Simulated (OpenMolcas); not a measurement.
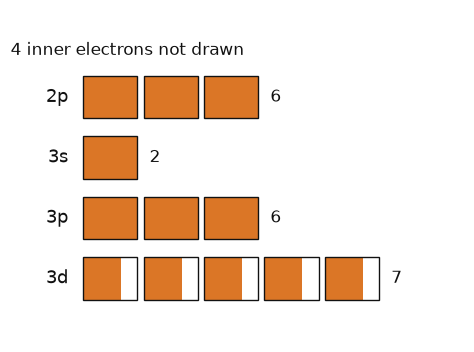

Fig. 1: The outer shells of the leading configuration of the lowest level: a box for each of the 2l + 1 orbitals, shaded by the share of the shell that is filled, with the electron count at the right.

Multiconfigurational calculation: Co²⁺ (part 1 of 2)

Co²⁺, among 4 point charges of −1.5 e at 2.13 Å, square (D4h), whose field is part of the energies. Computed at this level: state-averaged CASSCF, active space 7 electrons in the shell 3d, basis ANO-RCC-VDZP, DKH2 scalar Hamiltonian, spin-orbit coupling by RASSI with atomic mean-field integrals (OpenMolcas).

### Input file
```
&GATEWAY
Coord
1

Co 0.0 0.0 0.0
Basis=ANO-RCC-VDZP
Group=XYZ
NoMove
AngMom=0.0 0.0 0.0
AMFI
XField
2 Angstrom 0
2.130000 0.000000 0.000000 -1.500000
0.000000 2.130000 0.000000 -1.500000
&SEWARD
&RASSCF
FileOrb=start.orb
Symmetry=1
Spin=4
nActEl=7 0 0
Inactive=3 6
Ras2=5 0
CIRoot=10 10 1
SDav=10
CIMx=300
Iter=120 100
PrWF=0.3
OrbListing=Nothing
MaxOrb=0
>>> COPY $Project.JobIph JOB001
&RASSCF
FileOrb=start.orb
Symmetry=1
Spin=2
nActEl=7 0 0
Inactive=3 6
Ras2=5 0
CIRoot=40 40 1
SDav=40
CIMx=300
Iter=120 100
PrWF=0.3
OrbListing=Nothing
MaxOrb=0
>>> COPY $Project.JobIph JOB002
&RASSI
NrOfJobIphs=2 10 40
1 2 3 4 5 6 7 8 9 10
1 2 3 4 5 6 7 8 9 10 11 12 13 14 15 16 17 18 19 20 21 22 23 24 25 26 27
28 29 30 31 32 33 34 35 36 37 38 39 40
IphNames
JOB001
JOB002
EJob
SpinOrbit
DIPRint=1.0
SOCoupling=1000.0
Subsets=2
Property=9
'ANGMOM' 1 'ANGMOM' 2 'ANGMOM' 3 'MLTPL  1' 1 'MLTPL  1' 2 'MLTPL  1' 3
'AMFI' 1 'AMFI' 2 'AMFI' 3
SOProperty=3
'ANGMOM' 1 'ANGMOM' 2 'ANGMOM' 3
```

The file start.orb holds starting orbitals from an earlier step. A driver script formed the levels outside the program, from RASSI's spin-orbit matrix and the active-space energies, averaged over the components of each term or state.

Run as:
```bash
OMP_NUM_THREADS=1 MOLCAS_MEM=1689 MOLCAS_PROJECT=a pymolcas a.inp > a.log  # once for each step of the input, in one work folder
```

### Output (extracts)
```
--- SEWARD ---
Basis set label: CO.ANO-RCC...5S4P2D1F.

      Electronic valence basis set:
      ------------------
      Associated Effective Charge  27.000000 au
      Associated Actual Charge     27.000000 au
      Nuclear Model: Point charge

      Shell  nPrim  nBasis  Cartesian Spherical Contaminant
         s      21       5        X
         p      15       4        X
         d      10       2                 X
         f       6       1                 X
                  Relativistic Douglas-Kroll-Hess integrals:
                    - DKH order of Hamiltonian: 2
                    - DKH order of Properties : 0
                  Atomic mean-field integrals
--- RASSCF ---
Wave function specifications:
      -----------------------------

      Number of closed shell electrons          18
      Number of electrons in active shells       7
      Max number of holes in RAS1 space          0
      Max nr of electrons in RAS3 space          0
      Number of inactive orbitals                9
      Number of active orbitals                  5
      Number of secondary orbitals              20
      Spin quantum number                      1.5
      State symmetry                             1
Orbital specifications:
      -----------------------

      Symmetry species                           1   2
                                                ag  au
      Frozen orbitals                            0   0
      Inactive orbitals                          3   6
      Active orbitals                            5   0
      RAS1 orbitals                              0   0
      RAS2 orbitals                              5   0
      RAS3 orbitals                              0   0
      Secondary orbitals                         7  13
      Deleted orbitals                           0   0
      Number of basis functions                 15  19
      Number of CSFs                            10
      Number of root(s) required                10
      Iter CI   SX   CI       RASSCF       Energy    max ROT     max BLB   max BLB  Level Ln srch  Step   QN
          iter iter root      energy       change     param      element    value   shift minimum  type update
 Nr of preliminary CI iterations:   1
      Total energies have been shifted. Add                -1000.00 au
        1   1    7    0  -393.90586960    0.00E+00  -9.82E-02    8  15 1  2.78E-01*  0.11   0.00    SX    NO
        2   1    7    0  -393.94157003   -3.57E-02* -5.47E-02    6  12 2  2.19E-01*  0.37   0.00    SX    NO
        3   1    7    0  -393.96031922   -1.87E-02* -3.65E-02    5  11 2 -1.32E-01*  0.17   0.00    SX    NO
        4   1    7    0  -393.96573311   -5.41E-03* -2.88E-02    6  12 2  9.90E-02*  0.31   0.00    SX    NO
        5   1    7    0  -393.96962817   -3.90E-03* -1.12E-02    5  11 2 -7.30E-02*  0.20   0.59    LS   YES
        6   1    6    0  -393.97345158   -3.82E-03*  4.98E-03    5  11 2 -5.89E-03*  0.24   1.05    QN   YES
        7   1    5    0  -393.97352154   -7.00E-05*  3.36E-03    6   9 1 -2.72E-03*  0.24   1.68    LS   YES
        8   1    6    0  -393.97353516   -1.36E-05* -1.56E-03    6  12 2  2.59E-03*  0.25   1.01    QN   YES
        9   1    5    0  -393.97354126   -6.10E-06* -3.45E-04    6  12 2  5.50E-04*  0.24   1.23    QN   YES
       10   1    4    0  -393.97354152   -2.65E-07*  1.95E-05    5  12 1  5.19E-05   0.24   1.03    QN   YES
       11   1    3    0  -393.97354153   -3.62E-09   7.83E-06    7  14 1  1.67E-05   0.24   1.37    QN   YES
      Convergence after 11 iterations
       12   1    3    0  -393.97354153   -3.44E-10   7.83E-06    6  12 2 -1.15E-06   0.24   1.37    QN   YES
      Natural orbitals and occupation numbers for root  1
      sym 1:   1.932495   1.932495   1.000000   1.067505   1.067505
      Natural orbitals and occupation numbers for root  2
      sym 1:   1.756259   1.243741   1.243741   1.756259   1.000000
      Natural orbitals and occupation numbers for root  3
      sym 1:   1.243741   1.756259   1.756259   1.243741   1.000000
::    RASSCF root number  1 Total energy:  -1394.01278579
::    RASSCF root number  2 Total energy:  -1394.01138980
::    RASSCF root number  3 Total energy:  -1394.01138980
::    RASSCF root number  4 Total energy:  -1394.00483331
::    RASSCF root number  5 Total energy:  -1393.99233413
::    RASSCF root number  6 Total energy:  -1393.98807385
::    RASSCF root number  7 Total energy:  -1393.98807385
::    RASSCF root number  8 Total energy:  -1393.92442140
::    RASSCF root number  9 Total energy:  -1393.92442140
::    RASSCF root number 10 Total energy:  -1393.87769193
--- RASSCF ---
Wave function specifications:
      -----------------------------

      Number of closed shell electrons          18
      Number of electrons in active shells       7
      Max number of holes in RAS1 space          0
      Max nr of electrons in RAS3 space          0
      Number of inactive orbitals                9
      Number of active orbitals                  5
      Number of secondary orbitals              20
      Spin quantum number                      0.5
      State symmetry                             1
Orbital specifications:
      -----------------------

      Symmetry species                           1   2
                                                ag  au
      Frozen orbitals                            0   0
      Inactive orbitals                          3   6
      Active orbitals                            5   0
      RAS1 orbitals                              0   0
      RAS2 orbitals                              5   0
      RAS3 orbitals                              0   0
      Secondary orbitals                         7  13
      Deleted orbitals                           0   0
      Number of basis functions                 15  19
      Number of CSFs                            40
      Number of root(s) required                40
      Iter CI   SX   CI       RASSCF       Energy    max ROT     max BLB   max BLB  Level Ln srch  Step   QN
          iter iter root      energy       change     param      element    value   shift minimum  type update
 Nr of preliminary CI iterations:   1
      Total energies have been shifted. Add                -1000.00 au
        1   1    6    0  -393.85235581    0.00E+00   6.20E-03    8  15 1 -1.72E-02*  0.24   0.00    SX    NO
        2   1    6    0  -393.85259475   -2.39E-04* -2.84E-03    6  10 2 -1.59E-02*  0.22   0.00    SX    NO
        3   1    6    0  -393.85265066   -5.59E-05* -2.63E-03    4  12 2  9.10E-03*  0.24   0.00    SX    NO
        4   1    6    0  -393.85268129   -3.06E-05*  1.95E-03    6  10 2 -7.75E-03*  0.22   0.00    SX    NO
        5   1    6    0  -393.85269887   -1.76E-05*  8.50E-04    4  12 2  5.86E-03*  0.23   0.56    LS   YES
        6   1    5    0  -393.85272591   -2.70E-05* -1.06E-04    6   9 1 -1.10E-04*  0.23   1.00    QN   YES
        7   1    4    0  -393.85272595   -4.34E-08* -8.66E-05    6   9 1 -5.38E-05   0.23   1.81    LS   YES
        8   1    4    0  -393.85272596   -1.09E-08* -1.26E-05    8  15 1  3.13E-05   0.23   1.00    QN   YES
        9   1    3    0  -393.85272597   -1.83E-09  -4.65E-06    4  12 2  1.02E-05   0.23   1.33    QN   YES
      Convergence after  9 iterations
       10   1    3    0  -393.85272597   -1.49E-10  -4.65E-06    6  13 1 -6.51E-07   0.23   1.33    QN   YES
      Natural orbitals and occupation numbers for root  1
      sym 1:   1.801390   1.801390   1.182476   1.652933   0.561810
      Natural orbitals and occupation numbers for root  2
      sym 1:   1.173568   1.726155   1.273835   1.726155   1.100286
      Natural orbitals and occupation numbers for root  3
      sym 1:   1.834011   1.788716   1.808585   1.124302   0.444386
::    RASSCF root number  1 Total energy:  -1393.92932150
::    RASSCF root number  2 Total energy:  -1393.92644780
::    RASSCF root number  3 Total energy:  -1393.92593538
::    RASSCF root number  4 Total energy:  -1393.92593538
::    RASSCF root number  5 Total energy:  -1393.92156668
::    RASSCF root number  6 Total energy:  -1393.92017176
::    RASSCF root number  7 Total energy:  -1393.92017176
::    RASSCF root number  8 Total energy:  -1393.91552217
::    RASSCF root number  9 Total energy:  -1393.91300247
::    RASSCF root number 10 Total energy:  -1393.91069802
::    RASSCF root number 11 Total energy:  -1393.91069802
::    RASSCF root number 12 Total energy:  -1393.90192669
::    RASSCF root number 13 Total energy:  -1393.90192669
::    RASSCF root number 14 Total energy:  -1393.89941473
::    RASSCF root number 15 Total energy:  -1393.89450646
::    RASSCF root number 16 Total energy:  -1393.89330753
::    RASSCF root number 17 Total energy:  -1393.88430383
::    RASSCF root number 18 Total energy:  -1393.88407923
::    RASSCF root number 19 Total energy:  -1393.88407923
::    RASSCF root number 20 Total energy:  -1393.88396178
::    RASSCF root number 21 Total energy:  -1393.87908598
::    RASSCF root number 22 Total energy:  -1393.87236699
::    RASSCF root number 23 Total energy:  -1393.87208729
::    RASSCF root number 24 Total energy:  -1393.87208729
::    RASSCF root number 25 Total energy:  -1393.87199273
::    RASSCF root number 26 Total energy:  -1393.86812497
::    RASSCF root number 27 Total energy:  -1393.86559588
::    RASSCF root number 28 Total energy:  -1393.86559588
::    RASSCF root number 29 Total energy:  -1393.80899320
::    RASSCF root number 30 Total energy:  -1393.80899320
```

(Continued in part 2.) Outcome of the run: converged.

Timing: the OpenMolcas run behind this took 9 s of wall time on one thread of Arm Neoverse V2. The host was shared, so the time is rough.
